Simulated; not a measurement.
## V_O (site 1) (+1) in a 80-atom cell of CaAl2SiO6 (C2)

One charge state (+1) of a vacancy in CaAl2SiO6 (C2), run in a cell of 80 host atoms with 1 O taken out.

Main program and level: unnamed code; plane-wave PAW DFT, PBEsol; relaxation and single points of a defect supercell at fixed charge in a uniform background.

## 1. Set-up

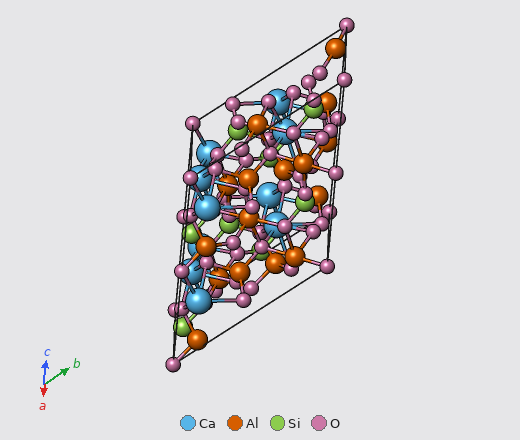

The starting structure, seen slightly off an axis (calcium blue, aluminium orange, silicon green, oxygen pink). Bonds to atoms that aren't drawn are left out. Some periodic images of atoms are drawn too.

The cell holds 79 atoms: 8 Ca, 16 Al, 8 Si and 47 O. Its edges and angles: a = 10.110 Å, b = 9.623 Å, c = 12.923 Å, α = 50.7°, β = 62.5°, γ = 81.8°. It derives from CaAl2SiO6 (space group C2). Nearest the centre at fractional (0.342, 0.521, 0.574): Al10 at 1.76 Å, Al22 at 1.89 Å, Al20 at 1.98 Å, Ca1 at 2.37 Å, O57 at 2.51 Å, O46 at 2.63 Å, O61 at 2.70 Å, O51 at 2.72 Å. The cell carries charge +1.

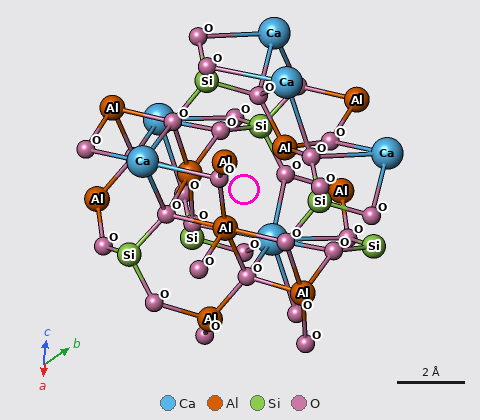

The atoms within 5 Å of the centre. A ring marks the centre wherever it is empty.

The host's dielectric constants go in as inputs: principal values (3.15, 3.19, 3.29) for the electrons alone, (9.52, 8.94, 9.96) with the ions, from a response run on this crystal (DFPT, PBEsol) at that run's own cell.

The cell's shortest repeat is 9.6 Å.

The total moment is held at 1 μB.

## 2. Relaxation, PBEsol

Each atom starts 0.05 Å or so off its site in a random direction. Forces are taken at one point at (¼, ¼, ¼). The cell holds 1 electron fewer than the neutral one, with a uniform background that keeps it neutral on the whole. The electron count is odd, so at least one spin is unpaired; this run locks the moment at 1 μB.

The input, qp1_M1.relax/input.yaml:

```yaml
crystal:
  lattice:
    - [-1.45684104, 8.62266297, 5.07281174]
    - [8.16835368, 0.0, 5.08653488]
    - [9.62519472, 8.62266297, 0.01372314]
  atoms:
    - { symbol: Ca, position: [0.34408007, 0.65591993, 0.34408007] }
    - { symbol: Ca, position: [0.34408007, 0.65591993, 0.84408007] }
    - { symbol: Ca, position: [0.84408007, 0.15591993, 0.34408007] }
    - { symbol: Ca, position: [0.84408007, 0.15591993, 0.84408007] }
    - { symbol: Ca, position: [0.40596147, 0.09403853, 0.40596147] }
    - { symbol: Ca, position: [0.40596147, 0.09403853, 0.90596147] }
    - { symbol: Ca, position: [0.90596147, 0.59403853, 0.40596147] }
    - { symbol: Ca, position: [0.90596147, 0.59403853, 0.90596147] }
    - { symbol: Al, position: [0.28875168, 0.67362881, 0.11146309] }
    - { symbol: Al, position: [0.28875168, 0.67362881, 0.61146309] }
    - { symbol: Al, position: [0.78875168, 0.17362881, 0.11146309] }
    - { symbol: Al, position: [0.78875168, 0.17362881, 0.61146309] }
    - { symbol: Al, position: [0.11146309, 0.92615642, 0.28875168] }
    - { symbol: Al, position: [0.11146309, 0.92615642, 0.78875168] }
    - { symbol: Al, position: [0.61146309, 0.42615642, 0.28875168] }
    - { symbol: Al, position: [0.61146309, 0.42615642, 0.78875168] }
    - { symbol: Al, position: [0.04438819, 0.95561181, 0.04438819] }
    - { symbol: Al, position: [0.04438819, 0.95561181, 0.54438819] }
    - { symbol: Al, position: [0.54438819, 0.45561181, 0.04438819] }
    - { symbol: Al, position: [0.54438819, 0.45561181, 0.54438819] }
    - { symbol: Al, position: [0.20509845, 0.29490155, 0.20509845] }
    - { symbol: Al, position: [0.20509845, 0.29490155, 0.70509845] }
    - { symbol: Al, position: [0.70509845, 0.79490155, 0.20509845] }
    - { symbol: Al, position: [0.70509845, 0.79490155, 0.70509845] }
    - { symbol: Si, position: [0.45995899, 0.07301229, 0.13629633] }
    - { symbol: Si, position: [0.45995899, 0.07301229, 0.63629633] }
    - { symbol: Si, position: [0.95995899, 0.57301229, 0.13629633] }
    - { symbol: Si, position: [0.95995899, 0.57301229, 0.63629633] }
    - { symbol: Si, position: [0.13629633, 0.33073239, 0.45995899] }
    - { symbol: Si, position: [0.13629633, 0.33073239, 0.95995899] }
    - { symbol: Si, position: [0.63629633, 0.83073239, 0.45995899] }
    - { symbol: Si, position: [0.63629633, 0.83073239, 0.95995899] }
    - { symbol: O, position: [0.34225747, 0.52111072, 0.074225] }
    - { symbol: O, position: [0.34225747, 0.52111072, 0.574225] }
    - { symbol: O, position: [0.84225747, 0.02111072, 0.074225] }
    - { symbol: O, position: [0.84225747, 0.02111072, 0.574225] }
    - { symbol: O, position: [0.21563024, 0.85939904, 0.01263159] }
    - { symbol: O, position: [0.21563024, 0.85939904, 0.51263159] }
    - { symbol: O, position: [0.71563024, 0.35939904, 0.01263159] }
    - { symbol: O, position: [0.71563024, 0.35939904, 0.51263159] }
    - { symbol: O, position: [0.17532532, 0.54854962, 0.30954356] }
    - { symbol: O, position: [0.17532532, 0.54854962, 0.80954356] }
    - { symbol: O, position: [0.67532532, 0.04854962, 0.30954356] }
    - { symbol: O, position: [0.67532532, 0.04854962, 0.80954356] }
    - { symbol: O, position: [0.074225, 0.06240681, 0.34225747] }
    - { symbol: O, position: [0.074225, 0.06240681, 0.84225747] }
    - { symbol: O, position: [0.574225, 0.56240681, 0.34225747] }
    - { symbol: O, position: [0.574225, 0.56240681, 0.84225747] }
    - { symbol: O, position: [0.01263159, 0.91233913, 0.21563024] }
    - { symbol: O, position: [0.01263159, 0.91233913, 0.71563024] }
    - { symbol: O, position: [0.51263159, 0.41233913, 0.21563024] }
    - { symbol: O, position: [0.51263159, 0.41233913, 0.71563024] }
    - { symbol: O, position: [0.30954356, 0.9665815, 0.17532532] }
    - { symbol: O, position: [0.30954356, 0.9665815, 0.67532532] }
    - { symbol: O, position: [0.80954356, 0.4665815, 0.17532532] }
    - { symbol: O, position: [0.80954356, 0.4665815, 0.67532532] }
    - { symbol: O, position: [0.40626962, 0.211244, 0.17608095] }
    - { symbol: O, position: [0.40626962, 0.211244, 0.67608095] }
    - { symbol: O, position: [0.90626962, 0.711244, 0.17608095] }
    - { symbol: O, position: [0.90626962, 0.711244, 0.67608095] }
    - { symbol: O, position: [0.03524197, 0.40859294, 0.23051285] }
    - { symbol: O, position: [0.03524197, 0.40859294, 0.73051285] }
    - { symbol: O, position: [0.53524197, 0.90859294, 0.23051285] }
    - { symbol: O, position: [0.53524197, 0.90859294, 0.73051285] }
    - { symbol: O, position: [0.07278592, 0.69155095, 0.45349775] }
    - { symbol: O, position: [0.07278592, 0.69155095, 0.95349775] }
    - { symbol: O, position: [0.57278592, 0.19155095, 0.45349775] }
    - { symbol: O, position: [0.57278592, 0.19155095, 0.95349775] }
    - { symbol: O, position: [0.17608095, 0.20640544, 0.40626962] }
    - { symbol: O, position: [0.17608095, 0.20640544, 0.90626962] }
    - { symbol: O, position: [0.67608095, 0.70640544, 0.40626962] }
    - { symbol: O, position: [0.67608095, 0.70640544, 0.90626962] }
    - { symbol: O, position: [0.23051285, 0.32565224, 0.03524197] }
    - { symbol: O, position: [0.23051285, 0.32565224, 0.53524197] }
    - { symbol: O, position: [0.73051285, 0.82565224, 0.03524197] }
    - { symbol: O, position: [0.73051285, 0.82565224, 0.53524197] }
    - { symbol: O, position: [0.45349775, 0.78216538, 0.07278592] }
    - { symbol: O, position: [0.45349775, 0.78216538, 0.57278592] }
    - { symbol: O, position: [0.95349775, 0.28216538, 0.07278592] }
    - { symbol: O, position: [0.95349775, 0.28216538, 0.57278592] }
  supercell: [1, 1, 1]
  defects: [{ vacancy: 33 }]
total_charge: 1
basis:
  ecutwfc: 420
  xc_grid: 2
hamiltonian:
  xc: pbesol
  pseudopotentials: { kind: paw, paw: { folder: soft_1 }, xc_functional: pbe }
kpoints:
  mp_grid: { grid: [1, 1, 1], shift: [0.25, 0.25, 0.25] }
magnetization:
  spin_polarized: true
  initial_magnetization: 1
  spin_locking: { lock_magnetization: hard }
scf:
  occupations: { method: fixed }
  max_iter: 80
output:
  forces: true
  charged_corrections:
    epsilon: [[3.17, 0.0, 0.05], [0.0, 3.19, 0.0], [0.05, 0.0, 3.27]]
    static_epsilon: [9.52, 8.94, 9.96]
relax:
  f_tol: 0.02
  max_steps: 80
  random_displacement: { amplitude: 0.05, seed: 7707 }
checkpoint:
  write: "../qp1_M1.relax.run"
  compress: false
  write_wavefunctions: true
  write_every: 100000
```

On the command line:

```sh
dft run input.yaml --threads 4 --pin off --max-ram 7536MiB --backend cpu --events-out ev --progress --plain --runs-dir out
```

Numbers of over 12 decimals in the logs are rounded to 6 here.

The log of the run:

```text
[... repeated set-up lines and file paths are left out, and long positions are rounded to six places ...]
Engine: dft, aarch64-unknown-linux-gnu
Pseudopotentials: kind: paw
Pseudopotential: Ca, paw, valence charge 10, recommended cutoff 420 eV (normal), soft_1/Ca.paw
Pseudopotential: Al, paw, valence charge 3, recommended cutoff 420 eV (normal), soft_1/Al.paw
Pseudopotential: Si, paw, valence charge 4, recommended cutoff 420 eV (normal), soft_1/Si.paw
Pseudopotential: O, paw, valence charge 6, recommended cutoff 420 eV (normal), soft_1/O.paw
Functional definition: PBEsol
  exchange = pbesol_x
  correlation = pbesol_c
Crystal: 79 atoms, lattice volume = 842.379 Å³
Basis set: ecut = 420 eV, 16435 PW (Γ), exchange–correlation on 144×144×180 points (8 copies of the dense FFT grid, shifted against one another)
Bands: 300, of which v1, the nominal top of the filled ones, is band 221 counted from 1 (220 counted from 0)
Symmetry: 1 space group operations
k-points: 1
Non-local potential: Ca, projectors of the file, l = 0: 3, l = 1: 2, l = 2: 2
Non-local potential: Al, projectors of the file, l = 0: 2, l = 1: 2, l = 2: 1
Non-local potential: Si, projectors of the file, l = 0: 2, l = 1: 2, l = 2: 1
Non-local potential: O, projectors of the file, l = 0: 2, l = 1: 2, l = 2: 1
PAW form: soft (Blöchl's): semilocal exchange-correlation on the pseudo side does not see the compensation charge
PAW frozen core: Ca, regenerated for the run's functional, and the local potential with it (the file was generated under x = pbe(κ = 0.804, μ = 0.219515), c = pbe(β = 0.066725))
PAW frozen core: Al, regenerated for the run's functional, and the local potential with it (the file was generated under x = pbe(κ = 0.804, μ = 0.219515), c = pbe(β = 0.066725))
PAW frozen core: Si, regenerated for the run's functional, and the local potential with it (the file was generated under x = pbe(κ = 0.804, μ = 0.219515), c = pbe(β = 0.066725))
PAW frozen core: O, regenerated for the run's functional, and the local potential with it (the file was generated under x = pbe(κ = 0.804, μ = 0.219515), c = pbe(β = 0.066725))
PAW one-centre angular grid: Ca, 110 points (default); XC on 64 Gauss nodes
PAW one-centre angular grid: Al, 110 points (default); XC on 64 Gauss nodes
PAW one-centre angular grid: Si, 110 points (default); XC on 64 Gauss nodes
PAW one-centre angular grid: O, 110 points (default); XC on 64 Gauss nodes
Initial density: superposition of atomic densities (chi_scale 0.1, normalization cell, long waves kept (reshape's long-wave potential 0.23 eV rms))
Starting moments: Σ|m| = 1 μB on 79 of 79 sites
Initial wavefunctions: pseudopotential atomic-orbital guess
Functional: x = pbesol(κ = 0.804, μ = 0.123457), c = pbesol(β = 0.046)
SCF iter   1: F=—  HF=-54238.293060 eV  |F-HF|=—  |Δ(HF+E_count)|=         —  Δρ=4.82e-2 (↑4.75e-2 ↓4.82e-2)  dr2=1.11e2  dr2_m=7.89e-2  M=1.000 μB ∫|m|=1.030 μB  β_m=0.30  ethr=3.10e-3  ⟨swp⟩=10.0  Hψ=1954  notcnv=0  defer=151
preconditioner: auto → Resta (q_TF=auto, 2.449 Å⁻¹)  ε∞=3.4  [insulator: Δε(μ)=1.273 eV  Ē_g=17.032 eV  n_scr=194 (ndim 8)  ℏωp=26.4 eV  f_vac=0.000  ε∞_Penn≈3.4]
spin=Collinear: Resta preconditioning applied to the charge; magnetization (m = ρ↑ − ρ↓) channel mixes plain (no charge-response kernel on spin).
SCF iter   2: F=—  HF=-54214.880960 eV  |F-HF|=—  |Δ(HF+E_count)|=    2.34e1  Δρ=2.88e-2 (↑2.82e-2 ↓2.88e-2)  dr2=4.30e1  dr2_m=4.45e-2  M=1.000 μB ∫|m|=1.025 μB  β_m=0.51  ethr=3.10e-3  ⟨swp⟩=5.0  Hψ=1115  notcnv=0  defer=150
SCF iter   3: F=—  HF=-54200.841007 eV  |F-HF|=—  |Δ(HF+E_count)|=    1.40e1  Δρ=8.33e-3 (↑8.29e-3 ↓8.33e-3)  dr2=2.39e0  dr2_m=3.70e-3  M=1.000 μB ∫|m|=1.058 μB  β_m=0.63  ethr=3.10e-3  ⟨swp⟩=5.5  Hψ=1321  notcnv=0  defer=155
SCF iter   4: F=—  HF=-54200.379425 eV  |F-HF|=—  |Δ(HF+E_count)|=   4.62e-1  Δρ=2.64e-3 (↑2.56e-3 ↓2.64e-3)  dr2=1.54e-1  dr2_m=2.91e-4  M=1.000 μB ∫|m|=1.040 μB  β_m=0.70  ethr=5.42e-4  ⟨swp⟩=4.0  Hψ=1080  notcnv=0  defer=154
SCF iter   5: F=—  HF=-54200.389296 eV  |F-HF|=—  |Δ(HF+E_count)|=   9.87e-3  Δρ=1.22e-3 (↑1.21e-3 ↓1.22e-3)  dr2=3.86e-2  dr2_m=3.21e-5  M=1.000 μB ∫|m|=1.037 μB  β_m=0.64  ethr=3.48e-5  ⟨swp⟩=3.5  Hψ=856  notcnv=0  defer=155
SCF iter   6: F=—  HF=-54200.385875 eV  |F-HF|=—  |Δ(HF+E_count)|=   3.42e-3  Δρ=2.84e-4 (↑2.81e-4 ↓2.84e-4)  dr2=2.66e-3  dr2_m=5.70e-6  M=1.000 μB ∫|m|=1.036 μB  β_m=0.78  ethr=8.76e-6  ⟨swp⟩=3.0  Hψ=787  notcnv=0  defer=155
SCF iter   7: F=—  HF=-54200.387228 eV  |F-HF|=—  |Δ(HF+E_count)|=   1.35e-3  Δρ=1.58e-4 (↑1.53e-4 ↓1.58e-4)  dr2=6.60e-4  dr2_m=7.15e-7  M=1.000 μB ∫|m|=1.036 μB  β_m=0.70  ethr=6.03e-7  ⟨swp⟩=2.0  Hψ=900  notcnv=0  defer=155
SCF iter   8: F=—  HF=-54200.387194 eV  |F-HF|=—  |Δ(HF+E_count)|=   3.39e-5  Δρ=4.76e-5 (↑4.47e-5 ↓4.76e-5)  dr2=6.00e-5  dr2_m=3.40e-7  M=1.000 μB ∫|m|=1.036 μB  β_m=0.72  ethr=1.50e-7  ⟨swp⟩=2.0  Hψ=755  notcnv=0  defer=155
SCF iter   9: F=-54200.387204 eV  HF=-54200.387205 eV  |F-HF|=5.50e-7  |Δ(HF+E_count)|=   1.05e-5  Δρ=1.32e-5 (↑1.32e-5 ↓1.29e-5)  dr2=4.88e-6  dr2_m=3.96e-8  M=1.000 μB ∫|m|=1.036 μB  ethr=2.27e-9  ⟨swp⟩=4.0  Hψ=1551  notcnv=0
SCF 1 converged in 9 iterations: F = -54200.387204 eV  dr2 = 4.88e-6
  greatest PAW one-centre occupation: 0.995 electrons in one spin orbital (limit 2), on the Ca atom at site 3 (counted from 0), in its partial waves of l = 0
relax step   1: F+E_penalty+E_count = -54200.38720411 eV  Δ(F+E_penalty+E_count) = +0.000e0 eV  max|allowed force component| = 4.532e0 eV/Å  Δτ_max = 0.0000 Å  (9 SCF iters, dr2 threshold 1.00e-5 eV, accepted)
[... the SCF cycles and remarks between the steps are left out from here to the last step ...]
relax step   2: F+E_penalty+E_count = -54202.19661426 eV  Δ(F+E_penalty+E_count) = -1.809e0 eV  max|allowed force component| = 2.726e0 eV/Å  Δτ_max = 0.1247 Å  (6 SCF iters, dr2 threshold 1.00e-4 eV, accepted)
relax step   3: F+E_penalty+E_count = -54203.14460898 eV  Δ(F+E_penalty+E_count) = -9.480e-1 eV  max|allowed force component| = 1.825e-1 eV/Å  Δτ_max = 0.0964 Å  (6 SCF iters, dr2 threshold 1.00e-4 eV, accepted)
relax step   4: F+E_penalty+E_count = -54203.16473622 eV  Δ(F+E_penalty+E_count) = -2.013e-2 eV  max|allowed force component| = 1.127e-1 eV/Å  Δτ_max = 0.0421 Å  (7 SCF iters, dr2 threshold 2.08e-6 eV, accepted)
relax step   5: F+E_penalty+E_count = -54203.17472923 eV  Δ(F+E_penalty+E_count) = -9.993e-3 eV  max|allowed force component| = 1.810e-2 eV/Å  Δτ_max = 0.0275 Å  (6 SCF iters, dr2 threshold 7.94e-7 eV, accepted)
iter 1 solved again at ethr=1.33e-10 eV; its pass at ethr=3.10e-3 eV (dr2=5.88e-7 eV) is discarded
SCF iter   1: F=—  HF=-54203.174730 eV  |F-HF|=—  |Δ(HF+E_count)|=         —  Δρ=4.80e-6 (↑4.80e-6 ↓4.75e-6)  dr2=5.88e-7  dr2_m=2.27e-9  M=1.000 μB ∫|m|=1.030 μB  β_m=0.30  ethr=1.33e-10  ⟨swp⟩=1.0  Hψ=1358  notcnv=0  defer=152
SCF iter   2: F=—  HF=-54203.174729 eV  |F-HF|=—  |Δ(HF+E_count)|=   5.54e-8  Δρ=2.25e-6 (↑2.25e-6 ↓2.21e-6)  dr2=1.48e-7  dr2_m=1.31e-9  M=1.000 μB ∫|m|=1.030 μB  β_m=0.41  ethr=1.33e-10  ⟨swp⟩=2.0  Hψ=748  notcnv=0  defer=152
SCF iter   3: F=-54203.174730 eV  HF=-54203.174729 eV  |F-HF|=1.96e-8  |Δ(HF+E_count)|=   3.45e-8  Δρ=1.09e-6 (↑1.09e-6 ↓1.09e-6)  dr2=4.37e-8  dr2_m=4.09e-10  M=1.000 μB ∫|m|=1.030 μB  ethr=2.27e-11  ⟨swp⟩=3.0  Hψ=1348  notcnv=0
SCF 6 converged in 3 iterations: F = -54203.174730 eV  dr2 = 4.37e-8
relax step   6: F+E_penalty+E_count = -54203.17472951 eV  Δ(F+E_penalty+E_count) = -2.814e-7 eV  max|allowed force component| = 1.812e-2 eV/Å  Δτ_max = 0.0000 Å  (3 SCF iters, accepted)
NSCF: frozen V_eff on 1 k-points
the band table was solved once a step of the walk had ended and its energy, with any forces and stress, was formed, with the checks that follow a solve (2962 applications of the Hamiltonian). They found nothing against the state; [...]
SCF converged after 3 iterations
Magnetization: 1.0000 μB (221.0000 up, 220.0000 down)
Absolute magnetization: 1.0340 μB (∫|ρ↑−ρ↓|, with the PAW one-centre terms)
Spin contamination: 0.0019 ħ² per cell (⟨S²⟩ above its minimum at these occupations)
Per-site moments (μB) at R_I (Å): [(0.015963, 0.983613), (0.000138141, 0.971362), (4.09036641102533e-6, 0.974232), [... 76 left out ...]
Free energy (F): -54203.174730 eV
Harris-Foulkes:  -54203.174729 eV  (|F-HF|=1.96e-8)
Internal energy: -54203.174730 eV  (E = F + TS)
E sigma→0 (E₀):  -54203.174730 eV
Fermi energy:    8.126833 (↑ 8.126833, ↓ 6.585874) eV
--- Per-component energies (eV) ---
  E_band       = -1095.474941
  E_kinetic    = 10830.103128
  E_local      = -22322.568439  (includes V_loc(G=0)·N_el)
  E_nonlocal   = 3532.941022
  E_hartree    = 8015.309678
  E_xc         = -5434.359740
  E_vxc        = -6450.669966  (∫ρ·V_xc dr)
  E_paw        = -25443.468592  (= ΣΔE_a)
  E_vpaw       = -2715.937626  (= ΣTr[D̂ρ^β])
  E_aug_tail   = 0.037415  (compensation charges beyond the density's cutoff)
  E_ewald      = -23384.336800
  E_core_change = 3.167598  (= ΣΔE_core)
  E_smearing   = -0.000000  (= −TS)
  E_closure    = -0.000000  (closes the sum)
  E_deformation_potential = 16.745007  (in the stress; not in F)
  Σ components = -54203.174730   (vs F -54203.174730, Δ=0.00e0)
--- Forces (eV/Å), atoms counted from 1 ---
  atom   1  Ca     0.00290769    -0.01359832    -0.01811995
  atom   2  Ca     0.00830271    -0.00159182     0.00515651
  [... 7 atoms left out ...]
  atom  10  Al    -0.01607330    -0.01749367    -0.00463112
  [... 9 atoms left out ...]
  atom  20  Al     0.00859411    -0.01486215    -0.00041321
  [... 1 atom left out ...]
  atom  22  Al     0.00483231     0.00082977     0.00869556
  [... 23 atoms left out ...]
  atom  46  O     -0.00962828     0.01011882     0.00220069
  [... 4 atoms left out ...]
  atom  51  O     -0.00161540     0.00437524     0.00310255
  [... 5 atoms left out ...]
  atom  57  O      0.00362589     0.00191618    -0.00326904
  [... 3 atoms left out ...]
  atom  61  O     -0.00470801     0.00124899     0.00010686
  [... 11 atoms left out ...]
  atom  73  O     -0.00177270    -0.00262535    -0.00509531
  [... 3 atoms left out ...]
  atom  77  O      0.00485662     0.00177420     0.00013639
  [... 2 atoms left out ...]
  max |Σ_I F_I| component: 2.27e-4 eV/Å
--- Charged-cell corrections in eV (Makov–Payne, q = +1.000 e, ε = [9.520, 8.940, 9.960]) ---
  F (periodic)     = -54203.174730  (uncorrected; the corrections below are reported, never added to it)
  E_corr1          = +0.231188  (monopole, q²α_M/2ε̄L, of the cell on which ε is isotropic)
  F Makov-Payne    = -54202.943541  (F + E_corr1; no measured alignment; for a localised charge, not one spread in a band: unchecked)
  no potential alignment in this run, which stands beside a crystal: run the host's input off dft write-host-input, and read the two finished runs by dft place-levels (neither reads a slab, a wire or a sheet, whose cell leaves a vacuum)
--- Band table (eV) ---
  k-point 0 ↑: bands = ["-31.2492", "-31.0679", "-30.9977", "-30.9634", [... 292 left out ...] "16.8252", "16.8592", "16.9358", "17.0070"]
  k-point 0 ↓: bands = ["-31.2302", "-31.0668", "-30.9975", "-30.9634", [... 292 left out ...] "16.8485", "16.8698", "16.9633", "17.0312"]
--- Relaxed structure (6 steps of the walk, 6 accepted, 0 SCFs on fresh bases) ---
  F+E_penalty+E_count = -54203.17472951 eV   max|allowed force component| = 1.812e-2 eV/Å
  atoms:
    - { symbol: Ca, position: [0.343594, 0.665293, 0.334762] }
    - { symbol: Ca, position: [0.343187, 0.656896, 0.843697] }
    [... 7 atoms left out ...]
    - { symbol: Al, position: [0.286729, 0.675857, 0.609689] }
    [... 9 atoms left out ...]
    - { symbol: Al, position: [0.567391, 0.450824, 0.539060] }
    [... 1 atom left out ...]
    - { symbol: Al, position: [0.195110, 0.277743, 0.714695] }
    [... 23 atoms left out ...]
    - { symbol: O, position: [0.566119, 0.558955, 0.353637] }
    [... 4 atoms left out ...]
    - { symbol: O, position: [0.514803, 0.415829, 0.709404] }
    [... 5 atoms left out ...]
    - { symbol: O, position: [0.405608, 0.225486, 0.669433] }
    [... 3 atoms left out ...]
    - { symbol: O, position: [0.045413, 0.414903, 0.722687] }
    [... 11 atoms left out ...]
    - { symbol: O, position: [0.235006, 0.335788, 0.532890] }
    [... 3 atoms left out ...]
    - { symbol: O, position: [0.452826, 0.778873, 0.572887] }
    [... 2 atoms left out ...]
```

It took 4 min on 4 threads of Arm Neoverse N1, shared host; peak memory 2.9 GiB.

[end of part 1 of 2]

[Logs are printed without paths, hosts, clocks, repeated set-up lines and the standing remarks that a program may print on its own settings, such as how far it seeks lower states.]

[Hosts, paths, dates, database ids (printed as entryN), source tags and the programs' standing remarks are cut or masked in the printed files.]

[A defect's name tells the site on which it was built; relaxed atoms can leave that site.]

[For some hosts the program warned that the k-mesh of the response run may be too coarse for force constants and the static dielectric constant; such warnings are not shown here.]
